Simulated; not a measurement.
# TaC (Fm-3m): thermal expansion from first principles, part 2 of 3

Wanted: α(T), C_P(T) and B(T) of TaC in the quasi-harmonic approximation.

DFT RPBE, scalar-relativistic, plane waves, PAW.

So far. Step 2 (Probe on a coarse mesh): The start is under 11 GPa at this level and looks like a metal on this mesh. Step 5 (Relaxing to small residual forces and stress): The residual pressure is -2.2e-4 GPa, small enough for phonons. The relaxed cell has a = 4.495 Å (conventional setting).

The database entry behind the starting cell differs from later determinations by our own check (0.1 to 0.3 % short, probably kX units), so it need not match the best structure at ambient conditions.

### 7. Phonons on strained cells, q-mesh 2×2×2

Thermal expansion follows from how the free energy of the vibrations (and of the electrons in a metal) changes with strain, so the program makes strained cells, their phonons and a fit in one run.

input.yaml

```yaml
crystal:
  lattice:
    - [0.0, 2.2474186164, 2.2474186164]
    - [2.2474186164, 0.0, 2.2474186164]
    - [2.2474186164, 2.2474186164, 0.0]
  atoms:
    - { symbol: Ta, position: [0.0, 0.0, 0.0] }
    - { symbol: C, position: [0.5, 0.5, 0.5] }
kpoints:
  mp_grid: { grid: [16, 16, 16] }
hamiltonian:
  xc: rpbe
scf:
  occupations: { method: methfessel_paxton, width: 0.2 }
output:
  eigenvalues: true
phonons:
  method: dfpt
  qmesh: [2, 2, 2]
  temperatures: { t_max: 1200.0, t_step: 50 }
  thermal_expansion: {}
```

Launch:

```
dft run input.yaml --threads 4 --pin off --max-ram 8192MiB --backend cpu --events-out ev --progress --plain --runs-dir out
```

Numbers of over 12 decimals in the logs are rounded to 6 here.

The program printed:

```text
[...]
Crystal: 2 atoms, lattice volume = 22.703 Å³
Basis set: ecut = 487.2 eV, 537 PW (Γ), exchange–correlation on 48×48×48 points (8 copies of the dense FFT grid, shifted against one another)
Bands: 13, of which v1, the nominal top of the filled ones, is band 9 counted from 1 (8 counted from 0)
Symmetry: 48 space group operations
[...]
k-points: 145 of 4096
[...]
SCF iter   1: F=—  HF=-10198.175324 eV  |F-HF|=—  |Δ(HF+E_count)|=         —  Δρ=2.83e-3  dr2=8.05e-4  ethr=1.77e-3  ⟨swp⟩=5.3  Hψ=9424  notcnv=0
[...]
SCF iter   7: F=-10198.175430 eV  HF=-10198.175430 eV  |F-HF|=1.82e-12  |Δ(HF+E_count)|=  3.46e-11  S|Δr|=    0.00e0  Δρ=1.62e-7  dr2=2.98e-12  ethr=1.00e-12  ⟨swp⟩=6.8  Hψ=8380  notcnv=0
SCF 1 converged in 7 iterations: F = -10198.175430 eV  dr2 = 2.98e-12
[...]
relax step   1: F+E_penalty+E_count = -10198.17542951 eV  Δ(F+E_penalty+E_count) = +0.000e0 eV  max|allowed force component| = 3.911e-30 eV/Å  Δτ_max = 0.0000 Å  (7 SCF iters, accepted)
SCF converged after 7 iterations
[...]
Free energy (F): -10198.175430 eV
[...]
Internal energy: -10198.178732 eV  (E = F + TS)
E sigma→0 (E₀):  -10198.176255 eV
Entropy (-TS):   0.003302 eV (1.651 meV/atom)
Fermi energy:    19.552480 eV
[...]
--- Stress (GPa, compression-positive) ---
       -0.037439      -0.000000      -0.000000
        0.000000      -0.037439      -0.000000
        0.000000       0.000000      -0.037439
  P = ⅓ Tr σ = -0.0374 GPa (-0.374 kbar)
--- Band table (eV; the first three rows and the last of 145) ---
  k-point 0: bands = [... 5 lower, 18.2882, 18.2882, 18.2882, 19.0793, 19.0793, 19.0793, 20.1961, 20.1961]
  k-point 1: bands = [... 5 lower, 17.6838, 18.0192, 18.0192, 18.7499, 18.7499, 19.4435, 21.0061, 21.0061]
  k-point 2: bands = [... 5 lower, 16.6572, 17.1597, 17.1597, 18.9287, 18.9287, 19.8473, 22.3111, 22.3111]
  k-point 144: bands = [... 5 lower, 14.3741, 14.6192, 14.6192, 21.1322, 21.1322, 23.5289, 24.3432, 25.6441]
── thermal expansion: 3 new cells, 3 in all ──
thermal expansion: relaxation of cell 2
thermal expansion: relaxation of cell 3
── thermal expansion: 2 new cells, 5 in all ──
thermal expansion: relaxation of cell 4
thermal expansion: lower-state search of cell 4
thermal expansion: electrons of cell 4
thermal expansion: phonons of cell 4
thermal expansion, phonons of cell 4: automatic band count: the SCF goes on with 17 bands, as 13 were too few: they end inside the smearing window of the response
thermal expansion: relaxation of cell 5
thermal expansion: electrons of cell 1
thermal expansion: electrons of cell 2
thermal expansion: electrons of cell 3
thermal expansion: electrons of cell 5
thermal expansion: phonons of cell 5
[...]
── thermal expansion: 5 new cells, 10 in all ──
thermal expansion: relaxation of cell 6
thermal expansion: relaxation of cell 7
thermal expansion: relaxation of cell 8
thermal expansion: relaxation of cell 9
thermal expansion: relaxation of cell 10
thermal expansion: electrons of cell 6
thermal expansion: electrons of cell 7
thermal expansion: electrons of cell 8
thermal expansion: electrons of cell 9
thermal expansion: electrons of cell 10
thermal expansion: phonons of cell 6
[...]
thermal expansion: phonons of cell 7
[...]
--- Relaxed structure (1 steps of the walk, 1 accepted, 0 SCFs on fresh bases) ---
  F+E_penalty+E_count = -10198.17542951 eV   max|allowed force component| = 3.911e-30 eV/Å
  atoms:
    - { symbol: Ta, position: [0.0, 0.0, 0.0] }
    - { symbol: C, position: [0.5, 0.5, 0.5] }
--- Thermal expansion: 10 cells in 3 rounds, 0 GPa ---
  no lower state was reached at cell 4; its state was not examined: fill_not_monotonic
  without vibrations: a 3.17820, b 3.17820, c 3.17820 Å, V 22.7002 Å³, B 312.89 GPa
  at 0 K: a 3.18397, b 3.18397, c 3.18397 Å, V 22.8239 Å³, B 307.23 GPa
  zero-point expansion: a +0.181, b +0.181, c +0.181, V +0.545 %
      T/K        a/Å        b/Å        c/Å       V/Å³ | expansion of a, b, c, V (1e-6/K)   | that of V in the mean from 25 °C | C_P, C_V (J/mol K of the cell) | B_T, B_S (GPa)
     0.00    3.18397    3.18397    3.18397    22.8239 |    0.00    0.00    0.00    0.00 |   13.23 |     0.000     0.000 |   307.23   307.23
   150.00    3.18532    3.18532    3.18532    22.8530 |    4.95    4.95    4.95   14.86 |   18.08 |    25.415    25.276 |   303.62   305.29
   298.15    3.18816    3.18816    3.18816    22.9143 |    6.94    6.94    6.94   20.82 |       - |    38.422    37.892 |   297.22   301.38
   400.00    3.19056    3.19056    3.19056    22.9660 |    7.76    7.76    7.76   23.28 |   22.16 |    43.431    42.555 |   292.18   298.20
   550.00    3.19448    3.19448    3.19448    23.0508 |    8.57    8.57    8.57   25.71 |   23.65 |    47.612    46.178 |   284.21   293.04
   700.00    3.19875    3.19875    3.19875    23.1432 |    9.19    9.19    9.19   27.58 |   24.86 |    50.126    48.079 |   275.70   287.43
   850.00    3.20330    3.20330    3.20330    23.2422 |    9.78    9.78    9.78   29.33 |   25.93 |    51.966    49.237 |   266.65   281.43
  1000.00    3.20814    3.20814    3.20814    23.3478 |   10.37   10.37   10.37   31.12 |   26.95 |    53.536    50.035 |   257.06   275.05
  1150.00    3.21329    3.21329    3.21329    23.4604 |   11.03   11.03   11.03   33.08 |   27.98 |    55.032    50.642 |   246.88   268.27
  1200.00    3.21508    3.21508    3.21508    23.4997 |   11.26   11.26   11.26   33.79 |   28.33 |    55.535    50.818 |   243.34   265.93
  the static fit leaves 0.000 meV an atom of the energies and, of the stresses, 0.000 GPa of each cell's largest along a strain (root mean squares over the cells), whose Pulay part it has at -0.008 GPa
  vibrations' free energy: its fit passes through its cells
  the electrons' free energy at temperature is in it; its fit leaves 0.0002 meV an atom at the most
  free energies summed between the sampled wave vectors
  estimated error of the fitted expansion in any direction: up to 0.047e-6/K, at 950 K, with few degrees of freedom (an estimate, not a bound: it was exceeded on models of known expansion)
  by sums over the sampled wave vectors an expansion of the volume parts by up to 12.07e-6/K
  by a static energy of one degree less an expansion of the volume parts by up to 0.03e-6/K
```

Wall time 3.6 min (4 threads of Arm Neoverse V2, shared host); peak memory 1.3 GiB.

Numbers from this step:

```
pressure                                         : -0.03744 GPa
volume expansion coefficient at 298 K            : 20.82 1e-6/K
C_P at 298 K                                     : 19.21 J/mol-atom/K
entropy at 298 K                                 : 23.12 J/mol-atom/K
isothermal bulk modulus at 298 K                 : 297.2 GPa
Grüneisen parameter at 298 K                     : 2.254
volume at 298 K                                  : 11.46 Å³/atom
principal linear expansion coefficients at 298 K : 6.94, 6.94, 6.94 1e-6/K
```

Strained cells of the study; zero-point energy where phonons were solved; the pressures are stresses at a fixed cutoff and can carry an offset from the finite basis. Expansion cells, by row:

| cell | \|a\| (Å) | \|b\| (Å) | \|c\| (Å) | V (Å³/atom) | E - E_lowest (meV/atom) | pressure, compression positive (GPa) | gap (eV) | zero-point energy (meV/atom) |
| --- | --- | --- | --- | --- | --- | --- | --- | --- |
| 1 | 3.178 | 3.178 | 3.178 | 11.35 | 0 | -0.046 | - | - |
| 2 | 3.204 | 3.204 | 3.204 | 11.63 | 6.284 | -7.153 | - | - |
| 3 | 3.153 | 3.153 | 3.153 | 11.08 | 6.38 | 7.816 | - | - |
| 4 | 3.178 | 3.178 | 3.178 | 11.35 | 0 | -0.075 | - | 67.11 |
| 5 | 3.194 | 3.194 | 3.194 | 11.52 | 2.523 | -4.606 | - | 65.31 |
| 6 | 3.21 | 3.21 | 3.21 | 11.69 | 9.435 | -8.679 | - | 63.59 |
| 7 | 3.225 | 3.225 | 3.225 | 11.86 | 20.9 | -12.59 | - | 61.83 |
| 8 | 3.147 | 3.147 | 3.147 | 11.02 | 10 | 9.89 | - | - |
| 9 | 3.163 | 3.163 | 3.163 | 11.18 | 2.438 | 4.753 | - | - |
| 10 | 3.249 | 3.249 | 3.249 | 12.13 | 46.11 | -17.98 | - | - |

Quasi-harmonic; a, b, c are the run's own cell vectors. Expansion, by row:

| T (K) | a (Å) | b (Å) | c (Å) | alpha (deg) | beta (deg) | gamma (deg) | cell volume (Å³/cell) | alpha_a (1e-6/K) | alpha_b (1e-6/K) | alpha_c (1e-6/K) | alpha_V (1e-6/K) | C_P (J/mol-atom/K) | C_V (J/mol-atom/K) | S (J/mol-atom/K) | B_T (GPa) | B_S (GPa) | Grueneisen | extrapolation | fit error (1e-6/K) |
| --- | --- | --- | --- | --- | --- | --- | --- | --- | --- | --- | --- | --- | --- | --- | --- | --- | --- | --- | --- |
| 0 | 3.184 | 3.184 | 3.184 | 60 | 60 | 60 | 22.82 | 0 | 0 | 0 | 0 | 0 | 0 | 0 | 307.2 | 307.2 | - | 0 | 0 |
| 50 | 3.184 | 3.184 | 3.184 | 60 | 60 | 60 | 22.83 | 2.16 | 2.16 | 2.16 | 6.47 | 5.216 | 5.212 | 2.266 | 306.8 | 307.1 | 2.617 | 0 | 0 |
| 100 | 3.185 | 3.185 | 3.185 | 60 | 60 | 60 | 22.84 | 4.04 | 4.04 | 4.04 | 12.11 | 10.02 | 9.988 | 7.639 | 305.4 | 306.3 | 2.546 | 0 | 0 |
| 150 | 3.185 | 3.185 | 3.185 | 60 | 60 | 60 | 22.85 | 4.95 | 4.95 | 4.95 | 14.86 | 12.71 | 12.64 | 12.22 | 303.6 | 305.3 | 2.457 | 0 | 0.01 |
| 200 | 3.186 | 3.186 | 3.186 | 60 | 60 | 60 | 22.87 | 5.74 | 5.74 | 5.74 | 17.22 | 15.27 | 15.14 | 16.23 | 301.6 | 304.1 | 2.362 | 0 | 0.01 |
| 250 | 3.187 | 3.187 | 3.187 | 60 | 60 | 60 | 22.89 | 6.41 | 6.41 | 6.41 | 19.24 | 17.49 | 17.3 | 19.88 | 299.4 | 302.8 | 2.295 | 0 | 0.01 |
| 298.1 | 3.188 | 3.188 | 3.188 | 60 | 60 | 60 | 22.91 | 6.94 | 6.94 | 6.94 | 20.82 | 19.21 | 18.95 | 23.12 | 297.2 | 301.4 | 2.254 | 0 | 0.01 |
| 300 | 3.188 | 3.188 | 3.188 | 60 | 60 | 60 | 22.92 | 6.96 | 6.96 | 6.96 | 20.88 | 19.27 | 19 | 23.24 | 297.1 | 301.3 | 2.252 | 0 | 0.01 |
| 350 | 3.189 | 3.189 | 3.189 | 60 | 60 | 60 | 22.94 | 7.4 | 7.4 | 7.4 | 22.2 | 20.65 | 20.3 | 26.32 | 294.7 | 299.8 | 2.226 | 0 | 0.01 |
| 400 | 3.191 | 3.191 | 3.191 | 60 | 60 | 60 | 22.97 | 7.76 | 7.76 | 7.76 | 23.28 | 21.72 | 21.28 | 29.14 | 292.2 | 298.2 | 2.211 | 0 | 0.01 |
| 450 | 3.192 | 3.192 | 3.192 | 60 | 60 | 60 | 22.99 | 8.07 | 8.07 | 8.07 | 24.2 | 22.56 | 22.03 | 31.75 | 289.6 | 296.5 | 2.202 | 0 | 0.01 |
| 500 | 3.193 | 3.193 | 3.193 | 60 | 60 | 60 | 23.02 | 8.33 | 8.33 | 8.33 | 24.99 | 23.24 | 22.62 | 34.17 | 286.9 | 294.8 | 2.198 | 0 | 0.01 |
| 550 | 3.194 | 3.194 | 3.194 | 60 | 60 | 60 | 23.05 | 8.57 | 8.57 | 8.57 | 25.71 | 23.81 | 23.09 | 36.41 | 284.2 | 293 | 2.196 | 0 | 0.01 |
| 600 | 3.196 | 3.196 | 3.196 | 60 | 60 | 60 | 23.08 | 8.79 | 8.79 | 8.79 | 26.37 | 24.28 | 23.47 | 38.5 | 281.4 | 291.2 | 2.197 | 0 | 0.01 |
| 650 | 3.197 | 3.197 | 3.197 | 60 | 60 | 60 | 23.11 | 9 | 9 | 9 | 26.99 | 24.7 | 23.78 | 40.46 | 278.6 | 289.4 | 2.2 | 0 | 0.01 |
| 700 | 3.199 | 3.199 | 3.199 | 60 | 60 | 60 | 23.14 | 9.19 | 9.19 | 9.19 | 27.58 | 25.06 | 24.04 | 42.31 | 275.7 | 287.4 | 2.205 | 0 | 0.02 |
| 750 | 3.2 | 3.2 | 3.2 | 60 | 60 | 60 | 23.18 | 9.39 | 9.39 | 9.39 | 28.17 | 25.39 | 24.26 | 44.05 | 272.7 | 285.5 | 2.21 | 0 | 0.03 |
| 800 | 3.202 | 3.202 | 3.202 | 60 | 60 | 60 | 23.21 | 9.58 | 9.58 | 9.58 | 28.75 | 25.7 | 24.45 | 45.7 | 269.7 | 283.5 | 2.216 | 0 | 0.03 |
| 850 | 3.203 | 3.203 | 3.203 | 60 | 60 | 60 | 23.24 | 9.78 | 9.78 | 9.78 | 29.33 | 25.98 | 24.62 | 47.26 | 266.6 | 281.4 | 2.223 | 0 | 0.04 |
| 900 | 3.205 | 3.205 | 3.205 | 60 | 60 | 60 | 23.28 | 9.97 | 9.97 | 9.97 | 29.91 | 26.25 | 24.77 | 48.76 | 263.5 | 279.3 | 2.231 | 0 | 0.04 |
| 950 | 3.207 | 3.207 | 3.207 | 60 | 60 | 60 | 23.31 | 10.17 | 10.17 | 10.17 | 30.51 | 26.51 | 24.9 | 50.18 | 260.3 | 277.2 | 2.239 | 0 | 0.05 |
| 1000 | 3.208 | 3.208 | 3.208 | 60 | 60 | 60 | 23.35 | 10.37 | 10.37 | 10.37 | 31.12 | 26.77 | 25.02 | 51.55 | 257.1 | 275.1 | 2.248 | 0 | 0.05 |
| 1050 | 3.21 | 3.21 | 3.21 | 60 | 60 | 60 | 23.38 | 10.58 | 10.58 | 10.58 | 31.75 | 27.02 | 25.13 | 52.86 | 253.7 | 272.8 | 2.258 | 0 | 0.04 |
| 1100 | 3.212 | 3.212 | 3.212 | 60 | 60 | 60 | 23.42 | 10.8 | 10.8 | 10.8 | 32.4 | 27.27 | 25.23 | 54.12 | 250.3 | 270.6 | 2.268 | 0 | 0.03 |
| 1150 | 3.213 | 3.213 | 3.213 | 60 | 60 | 60 | 23.46 | 11.03 | 11.03 | 11.03 | 33.08 | 27.52 | 25.32 | 55.34 | 246.9 | 268.3 | 2.278 | 0 | 0.02 |
| 1200 | 3.215 | 3.215 | 3.215 | 60 | 60 | 60 | 23.5 | 11.26 | 11.26 | 11.26 | 33.79 | 27.77 | 25.41 | 56.52 | 243.3 | 265.9 | 2.29 | 0 | 0.04 |

Table of expansion coefficient by temperature; values in 1e-6/K:

| temperature (K) | volume | principal 1 |
| --- | --- | --- |
| 0 | 0 | 0 |
| 50 | 6.47 | 2.16 |
| 150 | 14.9 | 4.95 |
| 200 | 17.2 | 5.74 |
| 298 | 20.8 | 6.94 |
| 300 | 20.9 | 6.96 |
| 400 | 23.3 | 7.76 |
| 450 | 24.2 | 8.07 |
| 550 | 25.7 | 8.57 |
| 600 | 26.4 | 8.79 |
| 700 | 27.6 | 9.19 |
| 750 | 28.2 | 9.39 |
| 850 | 29.3 | 9.78 |
| 900 | 29.9 | 9.97 |
| 1000 | 31.1 | 10.4 |
| 1050 | 31.8 | 10.6 |
| 1150 | 33.1 | 11.0 |
| 1200 | 33.8 | 11.3 |

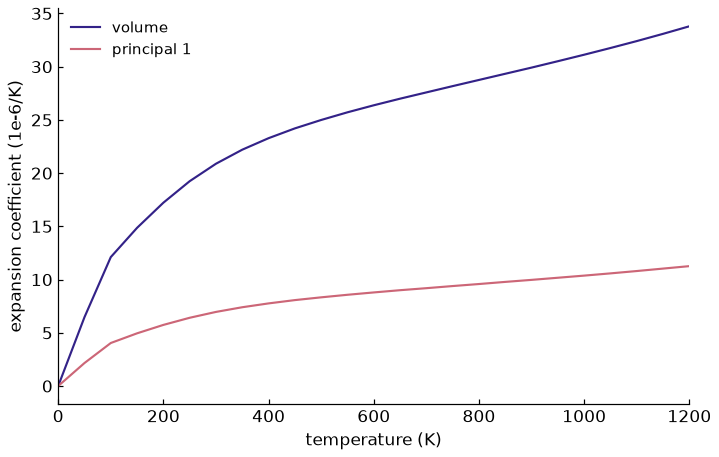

Expansion coefficient against temperature.

At 298 K the volume expansion is 20.8 × 10⁻⁶/K and B_T is 297 GPa. The q-mesh is coarse, so this is a first estimate. The program raised the cutoff to 487.2 eV by itself: with no cutoff typed, the study takes about 1.16 times the default for its relaxations and scales it with the volume for the phonons.

(Continued in part 3 of 3.)

[Logs are printed without paths, hosts, clocks, repeated set-up lines and the standing remarks that a program may print on its own settings, such as how far it seeks lower states.]

[Hosts, paths, dates, database ids (printed as entryN), source tags and the programs' standing remarks are cut or masked in the printed files.]

[A step with changed settings may run another functional than the one named; its input shows which.]
